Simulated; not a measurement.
# Al2O3: B on a Al site, part 3 of 4

What does B on a Al site do to the electrons of Al2O3 (R-3c host)? The defect is relaxed in a supercell and its densities are compared with the perfect crystal's.

DFT PBE, scalar-relativistic, plane waves, PAW.

## (4) The neutral defect

The input, input.yaml:

```yaml
crystal:
  lattice:
    - [-4.7605, -2.748476, 4.331867]
    - [4.7605, -2.748476, 4.331867]
    - [0.0, 5.496952, 4.331867]
  atoms:
    - { symbol: B, position: [0.4114999547, 0.4127114873, 0.4120338012], spin: 0.2 }
    - { symbol: Al, position: [0.8522638124, 0.8546156829, 0.3504517557] }
    - { symbol: Al, position: [0.853396128, 0.3511297785, 0.8527951828] }
    - { symbol: Al, position: [0.349926399, 0.8534952725, 0.8539663751] }
    - { symbol: Al, position: [0.1577935364, 0.159019256, 0.1583487021] }
    - { symbol: Al, position: [0.6504142071, 0.6488173731, 0.1483438858] }
    - { symbol: Al, position: [0.6475967535, 0.1490176645, 0.6509538025] }
    - { symbol: Al, position: [0.147826892, 0.6516466056, 0.6481528833] }
    - { symbol: Al, position: [0.6354577755, 0.150215257, 0.1438179024] }
    - { symbol: Al, position: [0.1432813637, 0.6366949109, 0.1495587917] }
    - { symbol: Al, position: [0.149021648, 0.1445019383, 0.6360147065] }
    - { symbol: Al, position: [0.6494017923, 0.6506261535, 0.6499469349] }
    - { symbol: Al, position: [0.8536552259, 0.355020962, 0.345450965] }
    - { symbol: Al, position: [0.3449263106, 0.8549208362, 0.3543622698] }
    - { symbol: Al, position: [0.3538242279, 0.3461351232, 0.8542387253] }
    - { symbol: Al, position: [0.8528996215, 0.8541214155, 0.8534381236] }
    - { symbol: O, position: [0.0809219847, 0.4026208827, 0.2328793646] }
    - { symbol: O, position: [0.5904769239, 0.9016548298, 0.252465435] }
    - { symbol: O, position: [0.5965296189, 0.4045472495, 0.7493115359] }
    - { symbol: O, position: [0.096439279, 0.9013888348, 0.7507977559] }
    - { symbol: O, position: [0.2323339835, 0.0821675588, 0.4019446969] }
    - { symbol: O, position: [0.7487820018, 0.5977354442, 0.4038733085] }
    - { symbol: O, position: [0.7502470383, 0.0976571461, 0.9007016145] }
    - { symbol: O, position: [0.2519347463, 0.5916877882, 0.9010013859] }
    - { symbol: O, position: [0.4013875142, 0.2335641729, 0.0814991513] }
    - { symbol: O, position: [0.90016695, 0.751453114, 0.0969748646] }
    - { symbol: O, position: [0.9004545085, 0.2531441116, 0.5910032399] }
    - { symbol: O, position: [0.4033256085, 0.7499919061, 0.5970733826] }
    - { symbol: O, position: [0.8879954421, 0.1011567235, 0.2504300657] }
    - { symbol: O, position: [0.4100161023, 0.5701671396, 0.2725808651], spin: 0.2 }
    - { symbol: O, position: [0.4022306938, 0.0955238987, 0.7400865781] }
    - { symbol: O, position: [0.904310251, 0.5965072806, 0.7499846817] }
    - { symbol: O, position: [0.7395320053, 0.4034464628, 0.09483543] }
    - { symbol: O, position: [0.2498983248, 0.889212024, 0.1005002647] }
    - { symbol: O, position: [0.2720413582, 0.4112305146, 0.5694933775], spin: 0.2 }
    - { symbol: O, position: [0.7494584432, 0.9055091154, 0.5958344044] }
    - { symbol: O, position: [0.568977606, 0.2732454448, 0.410552794], spin: 0.2 }
    - { symbol: O, position: [0.0943030906, 0.7407519358, 0.4027754032] }
    - { symbol: O, position: [0.0999432689, 0.251140025, 0.8885271751] }
    - { symbol: O, position: [0.5953062147, 0.7506648032, 0.904832081] }
magnetization:
  spin_polarized: true
basis:
  ecutwfc: 420
  fft_grid_basis: typed
kpoints:
  mp_grid: { grid: [3, 3, 3] }
hamiltonian:
  xc: pbe
  pseudopotentials: { kind: paw }
scf:
  occupations: { method: gaussian, width: 0.05 }
output:
  forces: true
  stress: false
  eigenvalues: true
  bader: true
  write_density: true
  volumetric_format: npy
  populations: true
```

Command:

```bash
dft run input.yaml --threads 4 --pin off --max-ram 10240MiB --backend cpu --events-out ev --progress --plain --runs-dir out
```

Log:

```text
Warning: RAYON_NUM_THREADS=4 ignored (pool sized by the plan → 4); use --threads N
Engine: dft, aarch64-unknown-linux-gnu
Pseudopotentials: kind: paw
Pseudopotential: B, paw, valence charge 3, recommended cutoff 420 eV (normal), B.paw
Pseudopotential: Al, paw, valence charge 3, recommended cutoff 420 eV (normal), Al.paw
Pseudopotential: O, paw, valence charge 6, recommended cutoff 420 eV (normal), O.paw
Functional definition: PBE
  parameter kappa = 0.804
  parameter beta = 0.06672455060314922
  exchange = pbe_x(kappa = kappa, mu = beta*pi^2/3)
  correlation = pbe_c(beta = beta)
Crystal: 40 atoms, lattice volume = 340.072 Å³
Basis set: ecut = 420 eV, 6681 PW (Γ), exchange–correlation on 96×96×96 points (8 copies of the dense FFT grid, shifted against one another)
Bands: 137, of which v1, the nominal top of the filled ones, is band 96 counted from 1 (95 counted from 0)
Symmetry: 1 space group operations
Space group: P1 (ITA 1), of the structure as read, at distance tolerance 7.0e-5 Å
Magnetic group: BNS 1.1 (UNI 1), of the structure as read, at distance tolerance 7.0e-5 Å
k-points: 14 of 27 (time reversal used)
Non-local potential: B, projectors of the file, l = 0: 2, l = 1: 2, l = 2: 1
Non-local potential: Al, projectors of the file, l = 0: 2, l = 1: 2, l = 2: 1
Non-local potential: O, projectors of the file, l = 0: 2, l = 1: 2, l = 2: 1
PAW form: soft (Blöchl's): semilocal exchange-correlation on the pseudo side does not see the compensation charge
PAW one-centre angular grid: B, 110 points (default); XC on 64 Gauss nodes
PAW one-centre angular grid: Al, 110 points (default); XC on 64 Gauss nodes
PAW one-centre angular grid: O, 110 points (default); XC on 64 Gauss nodes
Initial density: superposition of atomic densities (chi_scale 0.1, normalization cell, long waves kept (reshape's long-wave potential 0.06 eV rms))
Starting moments: Σ|m| = 0.8 μB on 4 of 40 sites
Initial wavefunctions: pseudopotential atomic-orbital guess
Functional: x = pbe(κ = 0.804, μ = 0.2195149727645171), c = pbe(β = 0.06672455060314922)
SCF iter   1: F=—  HF=-21909.445169 eV  |F-HF|=—  |Δ(HF+E_count)|=         —  Δρ=6.70e-2 (↑6.48e-2 ↓6.70e-2)  dr2=5.60e1  dr2_m=1.07e-1  M=0.000 μB ∫|m|=0.097 μB  β_m=0.30  ethr=3.10e-3  ⟨swp⟩=6.8  Hψ=17344  notcnv=0  defer=331
preconditioner: auto → Resta (q_TF=auto, 2.480 Å⁻¹)  ε∞=3.3  [insulator: Δε(μ)=6.885 eV  Ē_g=18.423 eV  σ=0.050 eV  W_gap=1.00  n_scr=86 (ndim 8)  ℏωp=27.9 eV  f_vac=0.000  D(μ)=0.00/eV (n_scr^D=0)  ε∞_Penn≈3.3]
spin=Collinear: Resta preconditioning applied to the charge; magnetization (m = ρ↑ − ρ↓) channel mixes plain (no charge-response kernel on spin).
SCF iter   2: F=—  HF=-21896.732581 eV  |F-HF|=—  |Δ(HF+E_count)|=    1.27e1  Δρ=3.21e-2 (↑3.08e-2 ↓3.21e-2)  dr2=1.35e1  dr2_m=5.57e-2  M=0.000 μB ∫|m|=0.077 μB  β_m=0.30  ethr=3.10e-3  ⟨swp⟩=2.0  Hψ=7109  notcnv=0  defer=1006
SCF iter   3: F=—  HF=-21893.574420 eV  |F-HF|=—  |Δ(HF+E_count)|=    3.16e0  Δρ=1.72e-2 (↑1.72e-2 ↓1.70e-2)  dr2=1.73e0  dr2_m=2.97e-2  M=0.000 μB ∫|m|=0.071 μB  β_m=0.30  ethr=3.10e-3  ⟨swp⟩=3.2  Hψ=6079  notcnv=0  defer=1006
SCF iter   4: F=—  HF=-21893.428685 eV  |F-HF|=—  |Δ(HF+E_count)|=   1.46e-1  Δρ=2.77e-3 (↑2.77e-3 ↓2.73e-3)  dr2=2.07e-2  dr2_m=1.54e-2  M=0.000 μB ∫|m|=0.047 μB  β_m=0.30  ethr=9.04e-4  ⟨swp⟩=3.0  Hψ=6435  notcnv=0  defer=1024
SCF iter   5: F=—  HF=-21893.443889 eV  |F-HF|=—  |Δ(HF+E_count)|=   1.52e-2  Δρ=2.04e-3 (↑2.04e-3 ↓2.02e-3)  dr2=7.59e-3  dr2_m=8.26e-3  M=0.000 μB ∫|m|=0.036 μB  β_m=0.30  ethr=1.08e-5  ⟨swp⟩=2.0  Hψ=5468  notcnv=0  defer=1024
SCF iter   6: F=—  HF=-21893.453158 eV  |F-HF|=—  |Δ(HF+E_count)|=   9.27e-3  Δρ=1.26e-3 (↑1.16e-3 ↓1.26e-3)  dr2=5.02e-4  dr2_m=4.43e-3  M=0.000 μB ∫|m|=0.028 μB  β_m=0.30  ethr=3.95e-6  ⟨swp⟩=2.0  Hψ=5540  notcnv=0  defer=1024
SCF iter   7: F=—  HF=-21893.454374 eV  |F-HF|=—  |Δ(HF+E_count)|=   1.22e-3  Δρ=8.90e-4 (↑8.76e-4 ↓8.90e-4)  dr2=1.28e-4  dr2_m=2.40e-3  M=0.000 μB ∫|m|=0.022 μB  β_m=0.30  ethr=2.62e-7  ⟨swp⟩=2.0  Hψ=5155  notcnv=0  defer=1024
Mixer restart at iter 7: flushing history
spin-set hold released at iteration 7 (site moments contracting): the magnetisation degrees of freedom join the quasi-Newton model from the next iteration; the mixer history was flushed
SCF iter   8: F=—  HF=-21893.454893 eV  |F-HF|=—  |Δ(HF+E_count)|=   5.19e-4  Δρ=6.58e-4 (↑6.46e-4 ↓6.58e-4)  dr2=7.54e-5  dr2_m=1.31e-3  M=0.000 μB ∫|m|=0.017 μB  β_m=0.65  ethr=6.68e-8  ⟨swp⟩=2.4  Hψ=5068  notcnv=0  defer=1024
SCF iter   9: F=—  HF=-21893.455956 eV  |F-HF|=—  |Δ(HF+E_count)|=   1.06e-3  Δρ=3.42e-5 (↑3.42e-5 ↓3.22e-5)  dr2=2.49e-6  dr2_m=2.82e-6  M=0.000 μB ∫|m|=0.002 μB  β_m=0.82  ethr=3.93e-8  ⟨swp⟩=2.9  Hψ=7088  notcnv=0  defer=1024
SCF iter  10: F=—  HF=-21893.456229 eV  |F-HF|=—  |Δ(HF+E_count)|=   2.73e-4  Δρ=1.41e-5 (↑1.12e-5 ↓1.41e-5)  dr2=8.86e-7  dr2_m=2.59e-7  M=0.000 μB ∫|m|=0.001 μB  β_m=0.86  ethr=1.30e-9  ⟨swp⟩=2.0  Hψ=5796  notcnv=0  defer=1024
SCF iter  11: F=—  HF=-21893.456230 eV  |F-HF|=—  |Δ(HF+E_count)|=   5.41e-7  Δρ=6.14e-6 (↑6.14e-6 ↓5.22e-6)  dr2=2.64e-7  dr2_m=1.05e-8  M=0.000 μB ∫|m|=0.000 μB  β_m=0.76  ethr=4.62e-10  ⟨swp⟩=2.0  Hψ=5486  notcnv=0  defer=1024
SCF iter  12: F=—  HF=-21893.456230 eV  |F-HF|=—  |Δ(HF+E_count)|=   1.32e-8  Δρ=8.73e-7 (↑8.73e-7 ↓7.74e-7)  dr2=6.84e-9  dr2_m=7.59e-10  M=0.000 μB ∫|m|=0.000 μB  β_m=0.88  ethr=5.21e-11  ⟨swp⟩=19.3  Hψ=24965  notcnv=0
SCF iter  13: F=-21893.456230 eV  HF=-21893.456230 eV  |F-HF|=1.87e-9  |Δ(HF+E_count)|=   7.00e-9  Δρ=6.05e-7 (↑5.39e-7 ↓6.05e-7)  dr2=3.11e-9  dr2_m=9.09e-11  M=0.000 μB ∫|m|=0.000 μB  ethr=3.56e-12  ⟨swp⟩=3.0  Hψ=8368  notcnv=0
SCF 1 converged in 13 iterations: F = -21893.456230 eV  dr2 = 3.11e-9
WARN: the starting moments were not kept: the SCF closed with an absolute magnetisation of 1.0e-5 μB, where they sum to 0.8 μB in size (4 sites). That is at most 0.1 of that sum. Measured as dr2_m measures the in/out step, that magnetisation stands 1.3e-11 eV from none, at or under the dr2_threshold of 1.0e-7 eV: it is no larger than a step whose dr2_m would equal this threshold. The system may hold no moment; this SCF shows only that its start led to no more than that. To try another start: raise the starting moments (crystal.atoms[].spin, magnetization.per_species, magnetization.initial_magnetization, or on a non-collinear deck that types none of these the spinor_matrix: blocks that start its atoms; where the total moment is fixed, keep their sum and leave initial_magnetization as it is; typed ones take the place of any that the run laid by itself, positive ones on a crystal's lanthanoids without a Hubbard term where scf.initial_density.shell_occupations: [] is typed) or, if the notice of its spin-set hold's release reads "site moments contracting" or "site moments show no strong build", lengthen the hold (scf.mixing.spin_hold: { on: { confirm: 4 } }). Each may lead to a state that holds a moment. A second SCF, from the converged charge density, with the starting moments and any scf.initial_density.shell_occupations laid on it anew, would have followed, and was not run: the deck does not ask for one (magnetization.retry_lost_moments is false, the default). To let it run, set magnetization.retry_lost_moments: true and run the deck again, where that key's refused combinations let it; where memory then withholds it, that run's warning says so.
SCF converged after 13 iterations
Magnetization: 0.0000 μB (96.0000 up, 96.0000 down)
Absolute magnetization: 0.0000 μB (∫|ρ↑−ρ↓|, with the PAW one-centre terms)
Spin contamination: 0.0000 ħ² per cell (⟨S²⟩ above its minimum at these occupations)
Per-site moments (μB) at R_I (Å): [(-4.612997726659931e-7, 0.5842718942354244), (-5.376202637097685e-9, 0.7592381067102211), (-5.586118640280262e-9, 0.7592268029590427), (-5.716185287501912e-9, 0.7592170441785409), (3.870393241902041e-9, 0.7630614892643527), (5.054103355921206e-8, 0.7583159569168695), (5.0369489296770996e-8, 0.7583035004508568), (5.055362617408895e-8, 0.7583353302449897), (2.3658901173809118e-8, 0.7309701687334094), (2.3463031613133196e-8, 0.7309944718443059), (2.3297599403770768e-8, 0.7309570927594192), (-2.2446646459320037e-9, 0.7677889083905897), (1.9216029705532316e-8, 0.727967939455894), (1.9293088241367552e-8, 0.727927512874756), (1.89537290557549e-8, 0.727927579489494), (2.269810216275778e-9, 0.7602210334249534), (4.025548467976208e-8, 0.727967939455894), (5.873366041896961e-8, 0.7645180864155536), (3.0164855715240116e-8, 0.7677717424822903), (1.8557262115111062e-9, 0.7602229962241812), (3.9472926451615907e-8, 0.727927512874756), (2.7939817524298232e-8, 0.7677546835933001), (-2.3473873001876224e-9, 0.7602210334249534), (5.8895289414825024e-8, 0.7645350227463802), (4.0772944939498564e-8, 0.727927579489494), (-2.14087454883808e-9, 0.760240073633362), (5.952409199418223e-8, 0.7645459385150739), (2.7399335676121968e-8, 0.7677785945981738), (5.1673768206828924e-8, 0.7592381067102211), (-8.961317789125258e-7, 0.5842718942354244), (4.8277689623118346e-8, 0.7583035004508568), (4.850721783840871e-9, 0.7647669944430282), (4.903054738240498e-8, 0.7583159569168695), (5.305556405950587e-8, 0.7592170441785409), (-8.982485429958462e-7, 0.5842904336616705), (7.345806323804642e-9, 0.7647574661456047), (-8.986566146277032e-7, 0.5843418867685881), (4.850075450879259e-8, 0.7583353302449897), (5.3810474094507114e-8, 0.7592268029590427), (6.524585833489334e-9, 0.7647454605468158)]
Free energy (F): -21893.456230 eV
Harris-Foulkes:  -21893.456230 eV  (|F-HF|=1.87e-9)
Internal energy: -21893.456230 eV  (E = F + TS)
E sigma→0 (E₀):  -21893.456230 eV
Fermi energy:    10.815768 eV
--- Per-component energies (eV) ---
  E_band       = 220.579106
  E_kinetic    = 4752.133236
  E_local      = -8028.965469  (includes V_loc(G=0)·N_el)
  E_nonlocal   = 1301.269475
  E_hartree    = 2961.315623
  E_xc         = -2442.882103
  E_vxc        = -2792.252776  (∫ρ·V_xc dr)
  E_paw        = -10899.779033  (= ΣΔE_a)
  E_vpaw       = -934.295309  (= ΣTr[D̂ρ^β])
  E_aug_tail   = 0.060781  (compensation charges beyond the density's cutoff)
  E_ewald      = -9536.608739
  E_smearing   = -0.000000  (= −TS)
  E_closure    = 0.000000  (closes the sum)
  Σ components = -21893.456230   (vs F -21893.456230, Δ=0.00e0)
--- Forces (eV/Å), atoms counted from 1 ---
  atom   1  B     -0.00071619     0.00100566     0.02168620
  atom   2  Al    -0.00258801     0.00217071    -0.01236180
  atom   3  Al     0.00206415    -0.00131553    -0.01153162
  atom   4  Al    -0.00128513    -0.00172728    -0.01538778
  atom   5  Al     0.00246663    -0.00021839     0.02147204
  atom   6  Al    -0.00118832     0.02784851    -0.01712616
  atom   7  Al     0.02250134    -0.01540484    -0.01581156
  atom   8  Al    -0.02353258    -0.01222179    -0.01986986
  atom   9  Al     0.01782743     0.01209344     0.01864958
  atom  10  Al    -0.02193719     0.01089551     0.01534202
  atom  11  Al     0.00527977    -0.02190200     0.01659577
  atom  12  Al    -0.00192818    -0.00088622    -0.01403884
  atom  13  Al     0.01328661    -0.00007056     0.01463418
  atom  14  Al    -0.00871660     0.01407563     0.01009462
  atom  15  Al    -0.00437441    -0.01404775     0.01130872
  atom  16  Al    -0.00192344     0.00002196    -0.00399705
  atom  17  O     -0.00035932    -0.01273390    -0.00414175
  atom  18  O      0.00270924    -0.01165360    -0.00238887
  atom  19  O     -0.00866995     0.00422556     0.00319186
  atom  20  O      0.01045114    -0.00572192     0.00157889
  atom  21  O      0.00952224     0.00610133    -0.00387890
  atom  22  O      0.00348835    -0.00966166     0.00315432
  atom  23  O     -0.00058907     0.01307571     0.00018042
  atom  24  O      0.00951456     0.00611156    -0.00148961
  atom  25  O     -0.01263276     0.00593106    -0.00429647
  atom  26  O     -0.00883554    -0.00710473     0.00135635
  atom  27  O     -0.01078438     0.00586786    -0.00309782
  atom  28  O      0.00768881     0.00495180     0.00460616
  atom  29  O     -0.00732687     0.00375070    -0.00701524
  atom  30  O      0.01710570    -0.01309550    -0.00780338
  atom  31  O     -0.00486928     0.01126121    -0.00022024
  atom  32  O      0.00677754     0.00038466     0.01031718
  atom  33  O     -0.00730002    -0.00853931    -0.00119665
  atom  34  O      0.00079561    -0.00905946    -0.00574618
  atom  35  O      0.00094220     0.02024755    -0.00760060
  atom  36  O     -0.00144364     0.00476473     0.00964429
  atom  37  O     -0.01650434    -0.00815939    -0.00921482
  atom  38  O      0.01196322    -0.00267813     0.00069414
  atom  39  O      0.00433125     0.00551219    -0.00647069
  atom  40  O     -0.00121739    -0.00409556     0.01015109
  max |Σ_I F_I| component: 2.81e-5 eV/Å
--- Band table (eV; the first three rows and the last of 28) ---
  k-point 0 ↑: bands = ["-12.0923", "-11.0968", "-10.8217", "-10.8214", "-10.1179", "-10.1177", "-10.0868", "-9.7934", "-9.7932", "-9.5712", "-9.5120", "-9.5118", "-9.4244", "-9.3909", "-9.2142", "-9.2142", "-9.0353", "-9.0352", "-8.7733", "-8.7733", "-8.7722", "-8.6809", "-8.3846", "-8.3836", "0.2512", "0.8046", "0.9184", "0.9186", "1.5152", "1.8242", "1.8244", "1.9259", "1.9263", "1.9445", "2.4550", "2.6091", "2.6093", "2.8106", "2.9230", "2.9232", "2.9803", "3.0821", "3.0826", "3.3695", "3.3700", "3.4100", "3.5703", "3.5708", "3.6723", "3.8720", "3.8721", "3.8761", "4.2186", "4.3073", "4.3076", "4.4209", "4.7461", "4.7464", "4.8717", "4.9234", "5.1078", "5.1080", "5.1810", "5.5500", "5.5505", "5.7012", "5.8690", "5.8697", "5.9474", "6.0062", "6.0836", "6.0837", "6.1524", "6.1526", "6.2809", "6.2813", "6.3392", "6.3394", "6.3816", "6.3949", "6.5199", "6.5203", "6.6999", "6.7001", "6.7033", "6.8833", "6.8836", "6.8934", "7.2064", "7.2066", "7.3524", "7.3529", "7.3959", "7.8454", "7.8463", "8.0137", "13.5937", "14.1173", "16.5189", "16.8474", "16.8482", "16.8913", "17.1539", "17.1540", "17.2205", "17.3064", "17.4563", "17.4570", "17.8104", "17.8234", "17.8235", "18.2483", "18.2725", "18.2729", "18.7151", "18.7880", "18.7888", "18.8948", "18.8950", "19.0917", "19.2145", "19.3078", "19.3081", "19.6861", "19.9751", "19.9758", "20.1266", "20.1398", "20.1399", "20.3121", "20.4218", "20.4222", "20.5885", "20.6480", "20.6484", "20.8049", "20.8052"]
[... 3 lines left out ...]
--- Löwdin populations: 40 sites ---
  site symbol       q [e]    m [muB]
     0      B      2.3362    -0.0000
     1     Al      1.7073    -0.0000
     2     Al      1.7073    -0.0000
     3     Al      1.7073    -0.0000
     4     Al      1.7142     0.0000
     5     Al      1.7069     0.0000
     6     Al      1.7069     0.0000
     7     Al      1.7069     0.0000
     8     Al      1.6971     0.0000
     9     Al      1.6971     0.0000
    10     Al      1.6971     0.0000
    11     Al      1.7208    -0.0000
    12     Al      1.7098     0.0000
    13     Al      1.7098     0.0000
    14     Al      1.7098     0.0000
    15     Al      1.7025     0.0000
    16      O      6.8459     0.0000
    17      O      6.7950     0.0000
    18      O      6.8010     0.0000
    19      O      6.8020     0.0000
    20      O      6.8459     0.0000
    21      O      6.8010     0.0000
    22      O      6.8020    -0.0000
    23      O      6.7950     0.0000
    24      O      6.8459     0.0000
    25      O      6.8020    -0.0000
    26      O      6.7950     0.0000
    27      O      6.8010     0.0000
    28      O      6.7927     0.0000
    29      O      6.5544    -0.0000
    30      O      6.7992     0.0000
    31      O      6.7965    -0.0000
    32      O      6.7992     0.0000
    33      O      6.7927     0.0000
    34      O      6.5544    -0.0000
    35      O      6.7965     0.0000
    36      O      6.5545    -0.0000
    37      O      6.7992     0.0000
    38      O      6.7927     0.0000
    39      O      6.7965     0.0000
  spilling = 0.007826 (of n_electrons = 192.000000)
--- Bader charges: 40 sites ---
  site symbol  charge [e]  shift [e]    m [muB]
     0      B      2.3556     0.0006     0.0000
     1     Al      2.5483     0.0018     0.0000
     2     Al      2.5483     0.0018     0.0000
     3     Al      2.5483     0.0018     0.0000
     4     Al      2.5507     0.0018     0.0000
     5     Al      2.5488     0.0018     0.0000
     6     Al      2.5488     0.0018     0.0000
     7     Al      2.5488     0.0018     0.0000
     8     Al      2.5504     0.0020     0.0000
     9     Al      2.5505     0.0020     0.0000
    10     Al      2.5505     0.0020     0.0000
    11     Al      2.5487     0.0018     0.0000
    12     Al      2.5458     0.0021     0.0000
    13     Al      2.5458     0.0021     0.0000
    14     Al      2.5458     0.0021     0.0000
    15     Al      2.5489     0.0018     0.0000
    16      O     -1.6744     0.0017     0.0000
    17      O     -1.6962     0.0012     0.0000
    18      O     -1.6991     0.0012     0.0000
    19      O     -1.7020     0.0012     0.0000
    20      O     -1.6744     0.0017     0.0000
    21      O     -1.6991     0.0012     0.0000
    22      O     -1.7020     0.0012     0.0000
    23      O     -1.6961     0.0012     0.0000
    24      O     -1.6744     0.0017     0.0000
    25      O     -1.7020     0.0012     0.0000
    26      O     -1.6962     0.0012     0.0000
    27      O     -1.6991     0.0012     0.0000
    28      O     -1.6928     0.0012     0.0000
    29      O     -1.6643     0.0008     0.0000
    30      O     -1.7003     0.0012     0.0000
    31      O     -1.6989     0.0012     0.0000
    32      O     -1.7002     0.0012     0.0000
    33      O     -1.6929     0.0012     0.0000
    34      O     -1.6643     0.0008     0.0000
    35      O     -1.6989     0.0012     0.0000
    36      O     -1.6644     0.0008     0.0000
    37      O     -1.7002     0.0012     0.0000
    38      O     -1.6928     0.0012     0.0000
    39      O     -1.6990     0.0012     0.0000
  estimated error of the sums over rays = 4.5e-4 e
```

Wall time 3.3 min (4 threads of Arm Neoverse V1, shared host); peak memory 1.7 GiB.

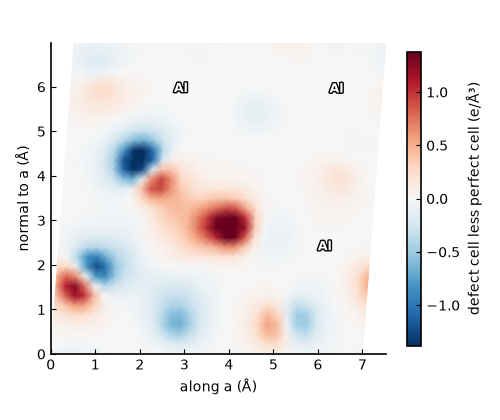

Density of the defect cell less that of the perfect one in a lattice plane of the grid's cell (edges 7.00 and 7.00 Å, at 0.346 of the third edge), which holds Al; moved atoms show as pairs of gain and loss.

[end of part 3 of 4]
